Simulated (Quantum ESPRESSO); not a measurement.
# Simulated XPS, UPS and emission spectra of TlBr, part 3 of 17

What would valence photoemission of TlBr look like, and what sets its shape?

Quantum ESPRESSO 7.5; DFT, PBE, plane waves, ultrasoft GBRV pseudopotentials, scalar-relativistic (the session's first sound run).

So far. Step 2 (The base run: self-consistent run): At this level the gap is 1.86 eV on the k-mesh of the self-consistent run, which can miss the band edges.

## (4) Projected DOS and spectra

projwfc.x splits the states by atom and shell, which the spectra need, since each shell has its own cross section.

Input file projwfc.in:

```
&projwfc
  prefix = 'pes'
  outdir = './tmp'
  filpdos = 'pes'
  ngauss = 0
  degauss = 0.00735
  DeltaE = 0.05
  Emin = -30.12
  Emax = 17.88
/
```

The run is started by

```bash
> OMP_NUM_THREADS=1 mpirun -n 4 projwfc.x -nk 4 -in projwfc.in > projwfc.out
```

Log:

```text
[banner, memory and clock lines left out]
Program PROJWFC v.7.5 starts

          URL

     ./tmp/pes.save/

     IMPORTANT: XC functional enforced from input :
     Exchange-correlation= PBE
                           (   1   4   3   4   0   0   0)
     Any further DFT definition will be discarded
     Please, verify this is what you really want

     G-vector sticks info

     Check: negative core charge=   -0.000005

     negative rho (up, down):  5.197E-02 0.000E+00

     Gaussian broadening (read from input): ngauss,degauss=   0    0.007350

     Calling projwave ....

  Problem Sizes
  natomwfc =           13
  nbnd     =           18
  nkstot   =           56
  npwx     =         1856
  nkb      =           36

     Atomic states used for projection
     (read from pseudopotential files):

     state #   1: atom   1 (Tl ), wfc  1 (l=2 m= 1)
     state #   2: atom   1 (Tl ), wfc  1 (l=2 m= 2)
     state #   3: atom   1 (Tl ), wfc  1 (l=2 m= 3)
     state #   4: atom   1 (Tl ), wfc  1 (l=2 m= 4)
     state #   5: atom   1 (Tl ), wfc  1 (l=2 m= 5)
     state #   6: atom   1 (Tl ), wfc  2 (l=0 m= 1)
     state #   7: atom   1 (Tl ), wfc  3 (l=1 m= 1)
     state #   8: atom   1 (Tl ), wfc  3 (l=1 m= 2)
     state #   9: atom   1 (Tl ), wfc  3 (l=1 m= 3)
     state #  10: atom   2 (Br ), wfc  1 (l=0 m= 1)
     state #  11: atom   2 (Br ), wfc  2 (l=1 m= 1)
     state #  12: atom   2 (Br ), wfc  2 (l=1 m= 2)
     state #  13: atom   2 (Br ), wfc  2 (l=1 m= 3)

 k =   0.0000000000  0.0000000000  0.0000000000
==== e(   1) =    -8.44587 eV ====
     psi = 0.922*[#  10]+0.078*[#   6]
    |psi|^2 = 1.000
==== e(   2) =    -4.81544 eV ====
     psi = 0.500*[#   1]+0.500*[#   4]
    |psi|^2 = 1.000
==== e(   3) =    -4.81544 eV ====
     psi = 0.500*[#   1]+0.500*[#   4]
    |psi|^2 = 1.000
==== e(   4) =    -4.63875 eV ====
     psi = 0.333*[#   2]+0.333*[#   3]+0.333*[#   5]
    |psi|^2 = 1.000
==== e(   5) =    -4.63875 eV ====
     psi = 0.333*[#   2]+0.333*[#   3]+0.333*[#   5]
    |psi|^2 = 1.000
==== e(   6) =    -4.63875 eV ====
     psi = 0.333*[#   2]+0.333*[#   3]+0.333*[#   5]
    |psi|^2 = 1.000
==== e(   7) =     0.63653 eV ====
     psi = 0.921*[#   6]+0.078*[#  10]
    |psi|^2 = 1.000
==== e(   8) =     3.98721 eV ====
     psi = 0.305*[#  11]+0.305*[#  12]+0.305*[#  13]+0.028*[#   7]+0.028*[#   8]
          +0.028*[#   9]
    |psi|^2 = 0.999
==== e(   9) =     3.98721 eV ====
     psi = 0.305*[#  11]+0.305*[#  12]+0.305*[#  13]+0.028*[#   7]+0.028*[#   8]
          +0.028*[#   9]
    |psi|^2 = 0.999
==== e(  10) =     3.98721 eV ====
     psi = 0.305*[#  11]+0.305*[#  12]+0.305*[#  13]+0.028*[#   7]+0.028*[#   8]
          +0.028*[#   9]
    |psi|^2 = 0.999
==== e(  11) =    12.31798 eV ====

    |psi|^2 = 0.000
==== e(  12) =    12.31798 eV ====

    |psi|^2 = 0.000
==== e(  13) =    12.51712 eV ====
     psi = 0.304*[#   7]+0.304*[#   8]+0.304*[#   9]+0.028*[#  11]+0.028*[#  12]
          +0.028*[#  13]
    |psi|^2 = 0.995
==== e(  14) =    12.51712 eV ====
     psi = 0.304*[#   7]+0.304*[#   8]+0.304*[#   9]+0.028*[#  11]+0.028*[#  12]
          +0.028*[#  13]
    |psi|^2 = 0.995
==== e(  15) =    12.51712 eV ====
     psi = 0.304*[#   7]+0.304*[#   8]+0.304*[#   9]+0.028*[#  11]+0.028*[#  12]
          +0.028*[#  13]
    |psi|^2 = 0.995
==== e(  16) =    16.44570 eV ====

    |psi|^2 = 0.001
[...]
k =   0.0000000000  0.0000000000  0.1000000000
[...]
psi = 0.901*[#  10]+0.062*[#   6]+0.012*[#   7]+0.012*[#   8]+0.012*[#   9]

[...]
psi = 0.500*[#   1]+0.500*[#   4]
[...]
psi = 0.499*[#   1]+0.499*[#   4]
[...]
psi = 0.333*[#   2]+0.333*[#   3]+0.333*[#   5]
[...]
psi = 0.333*[#   2]+0.333*[#   3]+0.333*[#   5]
[...]
psi = 0.333*[#   2]+0.333*[#   3]+0.333*[#   5]
[...]
psi = 0.871*[#   6]+0.074*[#  10]+0.015*[#  11]+0.015*[#  12]+0.015*[#  13]
          +0.003*[#   7]+0.003*[#   8]+0.003*[#   9]
[...]
psi = 0.307*[#  11]+0.307*[#  12]+0.307*[#  13]+0.026*[#   7]+0.026*[#   8]
          +0.026*[#   9]
[...]
psi = 0.307*[#  11]+0.307*[#  12]+0.307*[#  13]+0.026*[#   7]+0.026*[#   8]
          +0.026*[#   9]
[...]
psi = 0.289*[#  11]+0.289*[#  12]+0.289*[#  13]+0.033*[#   7]+0.033*[#   8]
          +0.033*[#   9]+0.024*[#   6]+0.005*[#  10]
[...]
psi = 0.229*[#   7]+0.229*[#   8]+0.229*[#   9]+0.036*[#   6]+0.025*[#  11]
          +0.025*[#  12]+0.025*[#  13]+0.015*[#  10]
[...]
psi = 0.303*[#   7]+0.303*[#   8]+0.303*[#   9]+0.026*[#  11]+0.026*[#  12]
          +0.026*[#  13]
[...]
psi = 0.303*[#   7]+0.303*[#   8]+0.303*[#   9]+0.026*[#  11]+0.026*[#  12]
          +0.026*[#  13]
[...]
psi = 0.054*[#   7]+0.054*[#   8]+0.054*[#   9]+0.007*[#   6]+0.004*[#  10]
          +0.004*[#  11]+0.004*[#  12]+0.004*[#  13]
[...]
psi = 0.002*[#   7]+0.002*[#   8]+0.002*[#   9]
[...]
psi = 0.002*[#   7]+0.002*[#   8]+0.002*[#   9]
[...]
k =   0.0000000000  0.0000000000  0.2000000000
[...]
psi = 0.868*[#  10]+0.035*[#   6]+0.032*[#   7]+0.032*[#   8]+0.032*[#   9]

[...]
psi = 0.500*[#   1]+0.500*[#   4]
[...]
psi = 0.499*[#   1]+0.499*[#   4]
[...]
psi = 0.333*[#   2]+0.333*[#   3]+0.333*[#   5]
[...]
psi = 0.333*[#   2]+0.333*[#   3]+0.333*[#   5]
[...]
psi = 0.333*[#   2]+0.333*[#   3]+0.333*[#   5]
[...]
+0.006*[#   7]+0.006*[#   8]+0.006*[#   9]
[...]
+0.020*[#   9]
[...]
+0.020*[#   9]
[...]
+0.043*[#   8]+0.043*[#   9]+0.018*[#  10]
[...]
+0.029*[#  11]+0.029*[#  12]+0.029*[#  13]
[...]
+0.020*[#  13]
[...]
+0.020*[#  13]
[...]
psi = 0.002*[#   7]+0.002*[#   8]+0.002*[#   9]
[...]
psi = 0.008*[#   7]+0.008*[#   8]+0.008*[#   9]
[...]
k =   0.0000000000  0.0000000000  0.3000000000
[...]
psi = 0.500*[#   1]+0.500*[#   4]
[...]
psi = 0.498*[#   1]+0.498*[#   4]+0.002*[#   6]
[...]
psi = 0.332*[#   2]+0.332*[#   3]+0.332*[#   5]
[...]
psi = 0.326*[#   2]+0.326*[#   3]+0.326*[#   5]+0.022*[#  10]
[...]
+0.031*[#   8]+0.031*[#   9]+0.001*[#   1]+0.001*[#   4]
[...]
psi = 0.004*[#   6]
[...]
+0.017*[#   7]+0.017*[#   8]+0.017*[#   9]+0.001*[#   1]+0.001*[#   4]

[...]
+0.017*[#   8]+0.017*[#   9]+0.009*[#  10]+0.003*[#   1]+0.003*[#   4]

[...]
+0.005*[#   9]+0.001*[#   2]+0.001*[#   3]+0.001*[#   5]
[...]
+0.017*[#   8]+0.017*[#   9]+0.003*[#   1]+0.003*[#   4]
[...]
psi = 0.498*[#   1]+0.498*[#   4]
[...]
+0.031*[#   8]+0.031*[#   9]+0.010*[#  10]+0.002*[#   1]+0.002*[#   4]

[...]
+0.006*[#   9]+0.005*[#   6]+0.001*[#   2]+0.001*[#   3]+0.001*[#   5]

[...]
psi = 0.500*[#   1]+0.500*[#   4]
[...]
+0.032*[#   8]+0.032*[#   9]+0.003*[#   1]+0.003*[#   4]
[...]
+0.002*[#   9]+0.001*[#   2]+0.001*[#   3]+0.001*[#   5]+0.001*[#  10]

[...]
+0.002*[#  10]+0.001*[#  11]+0.001*[#  12]+0.001*[#  13]
[...]
+0.002*[#  10]+0.001*[#  11]+0.001*[#  12]+0.001*[#  13]
[...]
+0.039*[#   8]+0.039*[#   9]+0.010*[#  10]+0.001*[#   1]+0.001*[#   4]

[...]
+0.041*[#   8]+0.041*[#   9]+0.002*[#   1]+0.002*[#   4]
[...]
psi = 0.499*[#   1]+0.499*[#   4]
[...]
psi = 0.002*[#   6]
[...]
psi = 0.499*[#   1]+0.499*[#   4]
[...]
+0.035*[#   8]+0.035*[#   9]+0.001*[#   1]+0.001*[#   4]
[...]
psi = 0.500*[#   1]+0.500*[#   4]
[...]
k =   0.2000000000  0.2000000000  0.3000000000
[...]
+0.026*[#   9]+0.001*[#   2]+0.001*[#   3]+0.001*[#   5]
[...]
psi = 0.004*[#   6]+0.003*[#   7]+0.003*[#   8]+0.003*[#   9]
[...]
k =   0.2000000000  0.2000000000  0.4000000000
[...]
+0.042*[#   8]+0.042*[#   9]+0.010*[#  10]+0.001*[#   1]+0.001*[#   4]

[...]
+0.008*[#   9]+0.002*[#   2]+0.002*[#   3]+0.002*[#   5]
[...]
psi = 0.003*[#   6]
[...]
k =   0.2000000000  0.2000000000 -0.5000000000
[...]
psi = 0.500*[#   1]+0.500*[#   4]
[...]
psi = 0.330*[#   2]+0.330*[#   3]+0.330*[#   5]+0.011*[#  10]
[...]
+0.043*[#   8]+0.043*[#   9]+0.002*[#   1]+0.002*[#   4]
[...]
psi = 0.319*[#   7]+0.319*[#   8]+0.319*[#   9]
[...]
psi = 0.002*[#  11]+0.002*[#  12]+0.002*[#  13]
[...]
psi = 0.003*[#   7]+0.003*[#   8]+0.003*[#   9]+0.002*[#  10]
[...]
psi = 0.003*[#   6]
[...]
psi = 0.002*[#   7]+0.002*[#   8]+0.002*[#   9]
[...]
k =   0.2000000000  0.3000000000  0.3000000000
[...]
psi = 0.330*[#   2]+0.330*[#   3]+0.330*[#   5]+0.010*[#  10]
[...]
+0.060*[#   9]+0.001*[#   2]+0.001*[#   3]+0.001*[#   5]
[...]
+0.022*[#   9]+0.003*[#   6]+0.002*[#   2]+0.002*[#   3]+0.002*[#   5]
[...]
psi = 0.002*[#   6]
[...]
psi = 0.008*[#   7]+0.008*[#   8]+0.008*[#   9]
[...]
k =   0.2000000000  0.3000000000  0.4000000000
[...]
psi = 0.329*[#   2]+0.329*[#   3]+0.329*[#   5]+0.012*[#  10]
[...]
+0.069*[#   9]+0.007*[#   6]+0.006*[#  10]
[...]
+0.006*[#   8]+0.006*[#   9]+0.002*[#   2]+0.002*[#   3]+0.002*[#   5]

[...]
+0.024*[#   8]+0.024*[#   9]+0.004*[#  10]
[...]
+0.056*[#  13]+0.010*[#  10]+0.002*[#   6]
[...]
+0.039*[#  12]+0.039*[#  13]+0.011*[#  10]
[...]
psi = 0.005*[#   7]+0.005*[#   8]+0.005*[#   9]
[...]
psi = 0.002*[#   7]+0.002*[#   8]+0.002*[#   9]
[...]
k =   0.2000000000  0.3000000000 -0.5000000000
[...]
psi = 0.329*[#   2]+0.329*[#   3]+0.329*[#   5]+0.014*[#  10]
[...]
+0.049*[#   8]+0.049*[#   9]+0.001*[#   1]+0.001*[#   4]
[...]
+0.003*[#   9]+0.002*[#   2]+0.002*[#   3]+0.002*[#   5]+0.001*[#  10]

[...]
+0.013*[#  13]
[...]
+0.002*[#  13]
[...]
psi = 0.004*[#   7]+0.004*[#   8]+0.004*[#   9]
[...]
k =   0.2000000000  0.4000000000  0.4000000000
[...]
+0.002*[#  11]+0.002*[#  12]+0.002*[#  13]+0.002*[#  10]
[...]
+0.001*[#  13]
[...]
psi = 0.328*[#   2]+0.328*[#   3]+0.328*[#   5]+0.014*[#  10]
[...]
psi = 0.499*[#   1]+0.499*[#   4]
[...]
+0.045*[#   8]+0.045*[#   9]+0.005*[#  10]
[...]
+0.074*[#   9]+0.001*[#   2]+0.001*[#   3]+0.001*[#   5]
[...]
+0.036*[#   8]+0.036*[#   9]+0.003*[#  10]
[...]
+0.006*[#   9]+0.001*[#   2]+0.001*[#   3]+0.001*[#   5]+0.001*[#  10]

[...]
+0.043*[#  13]+0.012*[#  10]
[...]
+0.070*[#  13]
[...]
+0.028*[#  12]+0.028*[#  13]+0.007*[#  10]
[...]
+0.001*[#  13]
[...]
+0.003*[#  13]
[...]
+0.004*[#  13]
[...]
psi = 0.007*[#   7]+0.007*[#   8]+0.007*[#   9]
[...]
k =   0.2000000000  0.4000000000 -0.5000000000
[...]
+0.005*[#   8]+0.005*[#   9]
[...]
+0.002*[#  13]+0.001*[#  10]
[...]
+0.001*[#  11]+0.001*[#  12]+0.001*[#  13]
[...]
psi = 0.328*[#   2]+0.328*[#   3]+0.328*[#   5]+0.016*[#  10]
[...]
psi = 0.499*[#   1]+0.499*[#   4]
[...]
psi = 0.709*[#   6]+0.055*[#  11]+0.055*[#  12]+0.055*[#  13]+0.040*[#   7]
          +0.040*[#   8]+0.040*[#   9]
    |psi|^2 = 0.998
==== e(   8) =     2.76490 eV ====
     psi = 0.253*[#  11]+0.253*[#  12]+0.253*[#  13]+0.077*[#   7]+0.077*[#   8]
          +0.077*[#   9]+0.004*[#  10]+0.001*[#   2]+0.001*[#   3]+0.001*[#   5]

    |psi|^2 = 0.999
==== e(   9) =     3.10575 eV ====
     psi = 0.241*[#   6]+0.204*[#  11]+0.204*[#  12]+0.204*[#  13]+0.047*[#   7]
          +0.047*[#   8]+0.047*[#   9]
    |psi|^2 = 0.998
==== e(  10) =     4.06279 eV ====
     psi = 0.328*[#  11]+0.328*[#  12]+0.328*[#  13]+0.002*[#   7]+0.002*[#   8]
          +0.002*[#   9]+0.001*[#   2]+0.001*[#   3]+0.001*[#   5]
    |psi|^2 = 0.994
==== e(  11) =     8.98183 eV ====
     psi = 0.273*[#   7]+0.273*[#   8]+0.273*[#   9]+0.045*[#  11]+0.045*[#  12]
          +0.045*[#  13]+0.002*[#   6]
    |psi|^2 = 0.956
==== e(  12) =     9.10740 eV ====
     psi = 0.236*[#   7]+0.236*[#   8]+0.236*[#   9]+0.077*[#  11]+0.077*[#  12]
          +0.077*[#  13]+0.010*[#  10]
    |psi|^2 = 0.948
==== e(  13) =    10.50340 eV ====
     psi = 0.282*[#   7]+0.282*[#   8]+0.282*[#   9]+0.046*[#   6]+0.023*[#  11]
          +0.023*[#  12]+0.023*[#  13]
    |psi|^2 = 0.963
==== e(  14) =    14.39745 eV ====
     psi = 0.002*[#   7]+0.002*[#   8]+0.002*[#   9]+0.001*[#  11]+0.001*[#  12]
          +0.001*[#  13]
    |psi|^2 = 0.010
==== e(  15) =    16.55292 eV ====
     psi = 0.009*[#   7]+0.009*[#   8]+0.009*[#   9]+0.004*[#  11]+
```

Run time: 1.2 s. Hardware: 4 MPI ranks of Arm Neoverse V1, shared host.

This step gave:

| Item | Value |
| --- | --- |
| zero of energy | valence-band maximum |
| gap from the DOS mesh | 1.863 eV |
| share of occupied states in no projected shell | 0.0015 of the occupied states in the window |

The DOS has structure finer than the step of the table below, so its rows give means over 2 eV, whole bins alone (the curve runs from -14.0 to 11.9 eV). Peaks (eV: height): total -13.4: 6.26, -10.0: 41.5; Tl 5d -10.0: 41.4; Br 4p -1.9: 2.49, -1.2: 3.22, -0.9: 3.39, -0.3: 1.59; Tl 6s -5.0: 1.58, -4.1: 0.597, -1.2: 0.379, -0.3: 0.457; Tl 6p 3.7: 2.46, 4.7: 1.41, 5.3: 1.33, 6.3: 2.29.

Table of DOS by E, zero at the valence-band maximum; means over each step; values in states/eV/cell:

```tsv
E (eV)	total	Tl 5d	Br 4p	Tl 6s	Tl 6p	Br 4s
-12	1.0e-4	0	0	0	0	1.0e-4
-10	5.00	4.98	0.00810	0.00131	0.00253	0.00891
-8	0	0	0	0	0	0
-6	0.306	0.00124	0.0757	0.204	0.0186	0.00599
-4	0.689	0.00144	0.130	0.473	0.0740	0.0107
-2	2.08	0.00637	1.68	0.136	0.247	0.00854
0	0.924	0.00137	0.772	0.126	0.0192	0.00177
2	0.206	1.1e-4	0.0151	0.00282	0.173	0.0109
4	1.45	9.8e-4	0.201	0.0307	1.12	0.0429
6	1.30	6.4e-4	0.101	0.0179	1.11	0.00419
8	0.700	0	0.00416	1.9e-4	0.0486	1.9e-4
10	1.31	5.8e-5	0.00476	9.4e-4	0.0169	8.1e-4
```

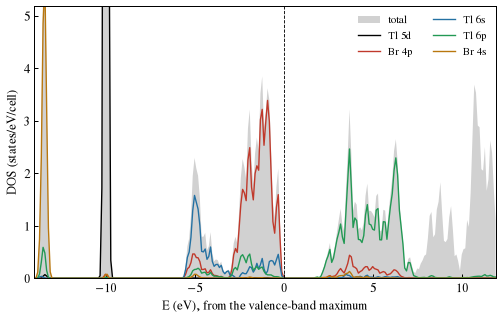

DOS against E. The peaks of deep states run off the scale.

This run's widths, added to any smearing of the DOS itself: Gaussian 0.35 eV, Lorentzian 0.1 eV plus 0.03 an eV of depth. Intensity against binding energy, zero at the valence-band maximum; values in % of the maximum within 13 eV:

```tsv
binding energy (eV)	21.2 eV	60 eV	400 eV	1486.7 eV	5950 eV
-1	0.891	0.0548	0.221	0.114	0.106
0	11.1	0.143	2.19	0.876	0.774
1	99.3	0.836	18.3	6.90	5.23
2	68.4	0.679	12.6	4.87	3.93
3	9.27	0.202	1.93	0.845	0.862
4	5.68	0.240	1.76	0.920	1.41
5	14.9	0.452	4.72	2.34	3.66
6	1.06	0.376	0.664	0.498	0.567
7	0.317	0.651	0.751	0.691	0.710
8	0.179	1.48	1.55	1.51	1.52
9	-	6.30	6.38	6.33	6.35
10	-	98.7	98.7	98.7	98.7
11	-	5.75	5.94	5.83	5.87
12	-	1.45	2.01	1.67	1.80
13	-	0.996	6.55	3.21	4.49
14	-	-	-	-	-
```

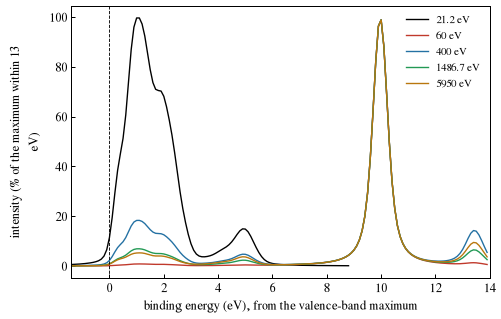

Intensity, plotted against binding energy.

Maxima picked by a test of local sharpness, so broad peaks and shoulders can be missing; peaks within 0.45 eV of a curve's cut are left out. Valence peaks, by row:

```tsv
photon energy (eV)	binding energy (eV)	height (% of the maximum within 13 eV)	main shell	its share (%)
21.2	4.933	15.04	Br 4p	78.06
21.2	1.033	100	Br 4p	98.66
60	9.983	100	Tl 5d	99.98
400	13.43	14.37	Br 4s	94.62
400	9.983	100	Tl 5d	99.59
400	4.933	4.786	Br 4p	43.97
400	1.083	18.39	Br 4p	96.04
1487	13.43	6.546	Br 4s	88.97
1487	9.983	100	Tl 5d	99.83
1487	1.083	6.95	Br 4p	93.16
5950	13.43	9.551	Br 4s	91.38
5950	9.983	100	Tl 5d	99.78
5950	1.133	5.297	Br 4p	82.7
```

The intensity has structure finer than the step of the table below, so its rows give means over 1 eV, whole bins alone (the curve runs from -14.0 to 1.39 eV). Peaks (eV: height): Br K-beta valence -1.3: 100.0; Br L3-N1 -13.4: 99.8.

Shapes are the site's partial DOS without matrix elements, which overweights lines from ligand s bands. The intensity by emission energy less the core level's binding energy, zero at the valence-band maximum; means over each step; values in % of the unpolarised maximum:

```tsv
emission energy less the core level's binding energy (eV)	Br K-beta valence	Br L3-N1
-13	1.80	77.3
-12	2.21	26.0
-11	2.82	10.3
-10	3.61	6.01
-9	4.57	3.55
-8	6.15	2.27
-7	9.13	1.74
-6	14.8	1.88
-5	23.2	2.76
-4	34.1	1.72
-3	57.1	1.21
-2	88.9	1.49
-1	94.7	1.19
0	62.5	0.684
```

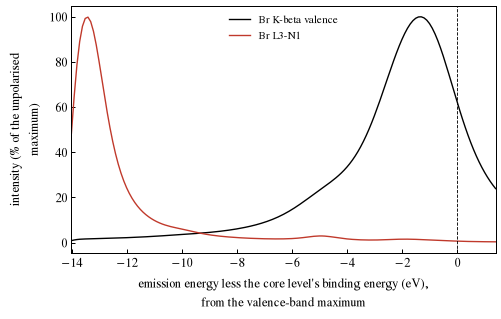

Intensity against emission energy less the core level's binding energy.

Shapes are the site's partial DOS without matrix elements, which overweights lines from ligand s bands. Emission peaks, by row:

```tsv
line	energy (eV)	height (%)
Br K-beta valence	-1.333	100
Br L3-N1	-13.43	100
```

Recipe: projected DOS times atomic cross section and asymmetry factor (unpolarised light, 54.7° from the beam), occupied states only, a Lorentzian width of 0.1 eV growing by 0.03 eV per eV of binding energy, and a resolution of 0.35 eV. Curves are cut 10 eV under the photon energy, above any shell that the free atom's threshold puts out of reach, or at the lower edge of the window: 8.9 eV at 21.2 eV, 14 eV at 60 eV, 14 eV at 400 eV, 14 eV at 1486.7 eV and 14 eV at 5950 eV. Matrix elements of the solid and inelastic losses aren't modelled, nor non-dipole terms, which matter above 3 keV.

Share of each shell in the spectrum's area (%), by photon energy:

```tsv
shell	21.2 eV	60 eV	400 eV	1486.7 eV	5950 eV
Tl 5d	0.0	97.5	62.6	80.8	79.3
Tl 6s	2.2	0.2	2.7	2.0	4.4
Tl 6p	2.5	0.2	0.5	0.4	0.9
Br 4s	0.0	0.7	9.3	5.1	7.6
Br 4p	95.3	1.5	24.9	11.7	7.9
```

(Part 3 of 17 ends here.)

[Logs are printed without paths, hosts, clocks, repeated set-up lines and the standing remarks that a program may print on its own settings, such as how far it seeks lower states.]

[Hosts, paths, dates, database ids (printed as entryN), source tags and the programs' standing remarks are cut or masked in the printed files.]

[Maps of the electrostatic potential energy from the unnamed code leave out the sawtooth potential of an applied field or a dipole correction, so their vacuum need not be flat; work functions include it.]

[Peak lists hold at most the 14 tallest peaks of each spectrum; further lines can be left out.]
